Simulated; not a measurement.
**C₃H₁₀NO₃Ta: single points with varied inputs**

How do the results and run time of C₃H₁₀NO₃Ta respond when the settings are drawn wide?

Program: an electronic-structure code, Gaussian basis. Level of theory: the settings change from run to run. These are calculated values, not measurements.

### 1 The relaxed structure

The structure was relaxed beforehand with PBE0-D4 in a triple-zeta def2 set. Ta takes a core potential in def2 sets; no spin-orbit term is included.

SMILES `C[O][Ta](=[NH])([O]C)[O]C`, 18 atoms, charge 0, spin multiplicity 1.

Atoms are counted from 1 here; the program's logs count them from 0.

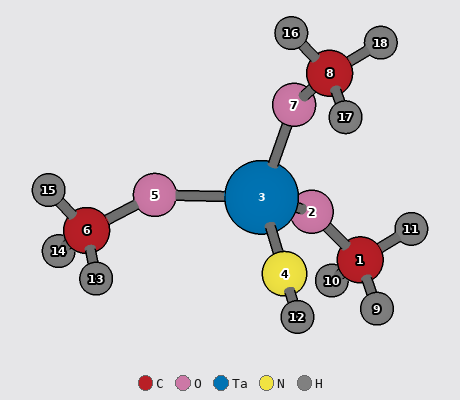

The geometry (carbon red, oxygen pink, tantalum blue, nitrogen yellow, hydrogen grey); atoms are numbered from 1 in the order of the file.

Coordinates:

```
C    -1.3789   -0.6560    2.7506
O    -1.1342   -0.7138    1.3772
Ta   -0.0379   -0.0342   -0.0180
N     1.1271    1.1181    0.6642
O    -1.1148    0.8552   -1.3062
C    -1.3471    2.0819   -1.9311
O     0.9067   -1.4604   -0.8451
C     2.1806   -1.9578   -1.1266
H    -0.6931    0.0393    3.2455
H    -2.4065   -0.3256    2.9327
H    -1.2534   -1.6489    3.1939
H     1.7867    1.7710    1.0503
H    -0.6618    2.8508   -1.5596
H    -2.3753    2.4072   -1.7437
H    -1.2100    1.9815   -3.0125
H     2.3132   -2.0526   -2.2090
H     2.9592   -1.2959   -0.7335
H     2.3018   -2.9486   -0.6773
```

### 2 HSE06/def2-TZVPD

Set apart from the defaults: multiplicity 3, a point charge of 1.00 e beside it, high accuracy.

Contents of in.yaml:

```yaml
crystal:
  periodic: [false, false, false]
  atoms:
    - {symbol: C, position_ang: [-1.378916, -0.655992, 2.750576]}
    - {symbol: O, position_ang: [-1.134188, -0.713805, 1.377209]}
    - {symbol: Ta, position_ang: [-0.037855, -0.034232, -0.017994]}
    - {symbol: N, position_ang: [1.127127, 1.118078, 0.664162]}
    - {symbol: O, position_ang: [-1.114798, 0.855177, -1.306234]}
    - {symbol: C, position_ang: [-1.347088, 2.081926, -1.931122]}
    - {symbol: O, position_ang: [0.906749, -1.460418, -0.845102]}
    - {symbol: C, position_ang: [2.180644, -1.957792, -1.126551]}
    - {symbol: H, position_ang: [-0.693067, 0.039325, 3.245455]}
    - {symbol: H, position_ang: [-2.406474, -0.325618, 2.932714]}
    - {symbol: H, position_ang: [-1.253389, -1.648929, 3.193888]}
    - {symbol: H, position_ang: [1.786670, 1.770972, 1.050325]}
    - {symbol: H, position_ang: [-0.661827, 2.850840, -1.559644]}
    - {symbol: H, position_ang: [-2.375347, 2.407187, -1.743673]}
    - {symbol: H, position_ang: [-1.209954, 1.981546, -3.012495]}
    - {symbol: H, position_ang: [2.313246, -2.052564, -2.208994]}
    - {symbol: H, position_ang: [2.959246, -1.295888, -0.733534]}
    - {symbol: H, position_ang: [2.301819, -2.948611, -0.677285]}
basis:
  gaussian: {orbitals: def2-TZVPD, point_charges: [{charge: 1.00, position_ang: [6.755, -0.055, -0.370]}]}
magnetization: {spin_polarized: true, initial_magnetization: 2}
hamiltonian: {xc: {name: HSE06}}
accuracy: high
output: {forces: true}
```

On the command line:

```bash
dft run in.yaml --threads 4 --pin off --events-out ev --progress --plain --max-ram 41984MiB --backend cuda --devices 0, --max-vram 37GiB
```

Log (excerpt; [...] marks lines left out):

```text
Functional definition: HSE06
  name "HSE06"
  cite "Heyd, Scuseria & Ernzerhof, J. Chem. Phys. 118, 8207 (2003) doi:10.1063/1.1564060"
  cite "Krukau, Vydrov, Izmaylov & Scuseria, J. Chem. Phys. 125, 224106 (2006) doi:10.1063/1.2404663"
  cite "Heyd & Scuseria, J. Chem. Phys. 120, 7274 (2004) doi:10.1063/1.1668634"
  cite "Ernzerhof & Perdew, J. Chem. Phys. 109, 3313 (1998) doi:10.1063/1.476928"
  cite "Perdew, Burke & Ernzerhof, Phys. Rev. Lett. 77, 3865 (1996) doi:10.1103/PhysRevLett.77.3865"
  parent pbe
[...]
  # The whole range is PBE's own exchange, as in plane waves. The composition of these papers is wPBEh.
[...]
6762 factors; integrals over basis functions are off by at most 3.1e-6 eV
234 factors; integrals over basis functions are off by at most 3.1e-8 eV
[...]
mean field -12447.87967624 eV, -457.4511406259 hartree, gradient 1.9e-8 eV, S^2 2.004893; 10 other end points of the search recorded, 0 dependent functions left out
[...]
reference -12447.87968522 eV, -457.4511409559 hartree; 37, 35 occupied and 364, 366 virtual orbitals, 6762 factors
Total energy: -12447.87968522 eV, -457.4511409559 hartree
Atom 0 at    -1.378916    -0.655992     2.750576 Å, force    -0.178351    -0.137839     0.470876 eV/Å
Atom 1 at    -1.134188    -0.713805     1.377209 Å, force     0.705754     0.475524    -0.559179 eV/Å
Atom 2 at    -0.037855    -0.034232    -0.017994 Å, force    -5.046827    -6.065794    -3.653395 eV/Å
Atom 3 at     1.127127     1.118078     0.664162 Å, force     4.206296     4.999503     2.974177 eV/Å
Atom 4 at    -1.114798     0.855177    -1.306234 Å, force     0.699870    -0.273265     0.709373 eV/Å
Atom 5 at    -1.347088     2.081926    -1.931122 Å, force    -0.168876     0.353005    -0.350620 eV/Å
Atom 6 at     0.906749    -1.460418    -0.845102 Å, force    -0.677101     0.924130     0.587105 eV/Å
Atom 7 at     2.180644    -1.957792    -1.126551 Å, force     0.361971    -0.314942    -0.174974 eV/Å
Atom 8 at    -0.693067     0.039325     3.245455 Å, force    -0.023038    -0.030934     0.013588 eV/Å
Atom 9 at    -2.406474    -0.325618     2.932714 Å, force     0.035847    -0.009374    -0.044415 eV/Å
Atom 10 at    -1.253389    -1.648929     3.193888 Å, force     0.002745     0.046184    -0.028636 eV/Å
Atom 11 at     1.786670     1.770972     1.050325 Å, force     0.244005     0.095363     0.063041 eV/Å
Atom 12 at    -0.661827     2.850840    -1.559644 Å, force    -0.022739    -0.003812    -0.037016 eV/Å
Atom 13 at    -2.375347     2.407187    -1.743673 Å, force     0.036144    -0.045274     0.013295 eV/Å
Atom 14 at    -1.209954     1.981546    -3.012495 Å, force     0.001116    -0.003328     0.056159 eV/Å
Atom 15 at     2.313246    -2.052564    -2.208994 Å, force    -0.055570    -0.020213     0.027471 eV/Å
Atom 16 at     2.959246    -1.295888    -0.733534 Å, force     0.628997     0.205955     0.018560 eV/Å
Atom 17 at     2.301819    -2.948611    -0.677285 Å, force    -0.058504     0.010678    -0.032200 eV/Å
Dipole moment:    -1.910621     0.706772     0.494218 e Å
```

It took 62 s on 1 × H100 (card shared with other runs) with 4 threads of AMD EPYC 7R13, shared host; peak host memory 1.7 GiB.

Largest force 8.695 eV/Å, dipole 10.07 D, ⟨S²⟩ 2.005.

### 3 SVWN5/def2-TZVPD

Options: multiplicity 3, atoms shaken by 0.03 Å, finite nuclei.

Contents of in.yaml:

```yaml
crystal:
  periodic: [false, false, false]
  atoms:
    - {symbol: C, position_ang: [-1.375879, -0.614638, 2.743302]}
    - {symbol: O, position_ang: [-1.117445, -0.691138, 1.379937]}
    - {symbol: Ta, position_ang: [-0.020258, -0.034582, -0.035235]}
    - {symbol: N, position_ang: [1.135538, 1.076870, 0.663174]}
    - {symbol: O, position_ang: [-1.151607, 0.765451, -1.252926]}
    - {symbol: C, position_ang: [-1.345713, 2.105372, -1.900220]}
    - {symbol: O, position_ang: [0.923032, -1.460236, -0.902010]}
    - {symbol: C, position_ang: [2.138248, -1.973948, -1.154911]}
    - {symbol: H, position_ang: [-0.694239, -0.002978, 3.241877]}
    - {symbol: H, position_ang: [-2.403607, -0.325555, 2.944182]}
    - {symbol: H, position_ang: [-1.290885, -1.701235, 3.252829]}
    - {symbol: H, position_ang: [1.790916, 1.825740, 1.066608]}
    - {symbol: H, position_ang: [-0.641505, 2.890563, -1.501281]}
    - {symbol: H, position_ang: [-2.424544, 2.408545, -1.699965]}
    - {symbol: H, position_ang: [-1.245656, 1.993645, -3.016764]}
    - {symbol: H, position_ang: [2.326656, -2.083259, -2.195598]}
    - {symbol: H, position_ang: [2.923861, -1.290106, -0.736288]}
    - {symbol: H, position_ang: [2.289708, -2.986902, -0.617423]}
basis:
  gaussian: {orbitals: def2-TZVPD, nuclear_model: gaussian}
magnetization: {spin_polarized: true, initial_magnetization: 2}
hamiltonian: {xc: {name: SVWN5}}
output: {forces: true}
```

Same command.

Log (excerpt; [...] marks lines left out):

```text
Functional definition: SVWN5
  name "SVWN5"
  cite "Dirac, Proc. Camb. Phil. Soc. 26, 376 (1930) doi:10.1017/S0305004100016108"
  cite "Slater, Phys. Rev. 81, 385 (1951) doi:10.1103/PhysRev.81.385"
  cite "Vosko, Wilk & Nusair, Can. J. Phys. 58, 1200 (1980) doi:10.1139/p80-159"
[...]
2129 factors; their error is unknown
[...]
mean field -12371.26839586 eV, -454.6357280009 hartree, gradient 2.6e-6 eV, S^2 2.001863; 10 other end points of the search recorded, 0 dependent functions left out
[...]
reference -12371.26847078 eV, -454.6357307544 hartree; 37, 35 occupied and 364, 366 virtual orbitals, 2129 factors
Total energy: -12371.26847078 eV, -454.6357307544 hartree
Atom 0 at    -1.375879    -0.614638     2.743302 Å, force    -0.776547    -3.353705    -0.489193 eV/Å
Atom 1 at    -1.117445    -0.691138     1.379937 Å, force    -1.067030     0.889094     1.308477 eV/Å
[...]
Atom 8 at    -0.694239    -0.002978     3.241877 Å, force     1.525046     1.296724     0.974550 eV/Å
Atom 9 at    -2.403607    -0.325555     2.944182 Å, force    -0.568915     0.225093    -0.088260 eV/Å
Atom 10 at    -1.290885    -1.701235     3.252829 Å, force     0.008407     1.564797    -1.012787 eV/Å
Atom 11 at     1.790916     1.825740     1.066608 Å, force    -1.221248    -1.428118    -0.779863 eV/Å
Atom 12 at    -0.641505     2.890563    -1.501281 Å, force    -0.274586    -0.743053    -0.082519 eV/Å
Atom 13 at    -2.424544     2.408545    -1.699965 Å, force     0.973496    -0.292788    -0.020004 eV/Å
Atom 14 at    -1.245656     1.993645    -3.016764 Å, force     0.124837    -0.069697     0.775943 eV/Å
Atom 15 at     2.326656    -2.083259    -2.195598 Å, force     0.095409    -0.368925    -1.414811 eV/Å
Atom 16 at     2.923861    -1.290106    -0.736288 Å, force    -0.079482    -0.355421     0.018632 eV/Å
Atom 17 at     2.289708    -2.986902    -0.617423 Å, force    -0.234270     0.873371    -0.460493 eV/Å
Dipole moment:    -0.056367     0.278333     0.050795 e Å
```

It took 18 s on 1 × H100 (card shared with other runs) with 4 threads of AMD EPYC 7R13, shared host; peak host memory 1.2 GiB.

Largest force 6.000 eV/Å, dipole 1.39 D, ⟨S²⟩ 2.002.

### 4 wB97M-V/def2-TZVPD

Contents of in.yaml:

```yaml
crystal:
  periodic: [false, false, false]
  atoms:
    - {symbol: C, position_ang: [-1.378916, -0.655992, 2.750576]}
    - {symbol: O, position_ang: [-1.134188, -0.713805, 1.377209]}
    - {symbol: Ta, position_ang: [-0.037855, -0.034232, -0.017994]}
    - {symbol: N, position_ang: [1.127127, 1.118078, 0.664162]}
    - {symbol: O, position_ang: [-1.114798, 0.855177, -1.306234]}
    - {symbol: C, position_ang: [-1.347088, 2.081926, -1.931122]}
    - {symbol: O, position_ang: [0.906749, -1.460418, -0.845102]}
    - {symbol: C, position_ang: [2.180644, -1.957792, -1.126551]}
    - {symbol: H, position_ang: [-0.693067, 0.039325, 3.245455]}
    - {symbol: H, position_ang: [-2.406474, -0.325618, 2.932714]}
    - {symbol: H, position_ang: [-1.253389, -1.648929, 3.193888]}
    - {symbol: H, position_ang: [1.786670, 1.770972, 1.050325]}
    - {symbol: H, position_ang: [-0.661827, 2.850840, -1.559644]}
    - {symbol: H, position_ang: [-2.375347, 2.407187, -1.743673]}
    - {symbol: H, position_ang: [-1.209954, 1.981546, -3.012495]}
    - {symbol: H, position_ang: [2.313246, -2.052564, -2.208994]}
    - {symbol: H, position_ang: [2.959246, -1.295888, -0.733534]}
    - {symbol: H, position_ang: [2.301819, -2.948611, -0.677285]}
basis:
  gaussian: {orbitals: def2-TZVPD}
hamiltonian: {xc: {name: wB97M-V}}
output: {forces: true}
```

The command is unchanged.

Log (excerpt; [...] marks lines left out):

```text
Functional definition: wB97M-V
  name "wB97M-V"
  cite "Mardirossian & Head-Gordon, J. Chem. Phys. 144, 214110 (2016) doi:10.1063/1.4952647"
  cite "Becke, J. Chem. Phys. 107, 8554 (1997) doi:10.1063/1.475007"
  cite "Vydrov & Van Voorhis, J. Chem. Phys. 133, 244103 (2010) doi:10.1063/1.3521275"
  # Of w^i u^j: cxij and so on, Table III.
[...]
  gx(w, u) = 1 - cx + cx01*u + cx10*w
  gss(w, u) = css00 + css04*u^4 + css10*w + css20*w^2 + css43*w^4*u^3
  gos(w, u) = cos00 + cos10*w + (cos20 + cos21*u)*w^2 + (cos60 + cos61*u)*w^6
[...]
      + integral(e_c_pw_mod_opposite_spin*gos(b97_w_opposite, b97_u_opposite)) + vv10(b, c)
2147 factors; their error is unknown
785 factors; integrals over basis functions are off by at most 2.9e-6 eV
[...]
Atom 8 at    -0.693067     0.039325     3.245455 Å, force    -0.036464    -0.040028    -0.041788 eV/Å
Atom 9 at    -2.406474    -0.325618     2.932714 Å, force     0.075674    -0.023494    -0.010410 eV/Å
Atom 10 at    -1.253389    -1.648929     3.193888 Å, force    -0.008934     0.073857    -0.029625 eV/Å
Atom 11 at     1.786670     1.770972     1.050325 Å, force     0.003633     0.003221     0.002104 eV/Å
Atom 12 at    -0.661827     2.850840    -1.559644 Å, force    -0.036952    -0.056205    -0.015270 eV/Å
Atom 13 at    -2.375347     2.407187    -1.743673 Å, force     0.076458    -0.021266    -0.014866 eV/Å
Atom 14 at    -1.209954     1.981546    -3.012495 Å, force    -0.010031     0.010322     0.079534 eV/Å
Atom 15 at     2.313246    -2.052564    -2.208994 Å, force    -0.006839     0.006681     0.080171 eV/Å
Atom 16 at     2.959246    -1.295888    -0.733534 Å, force    -0.057357    -0.032800    -0.019650 eV/Å
Atom 17 at     2.301819    -2.948611    -0.677285 Å, force    -0.006019     0.073152    -0.033531 eV/Å
Dipole moment:     0.087314     0.086603     0.051346 e Å
```

It took 4.2 s on 1 × H100 (card shared with other runs) with 4 threads of AMD EPYC 7R13, shared host; peak host memory 1.1 GiB.

Largest force 0.402 eV/Å, dipole 0.64 D.

[end of part 1 of 2]
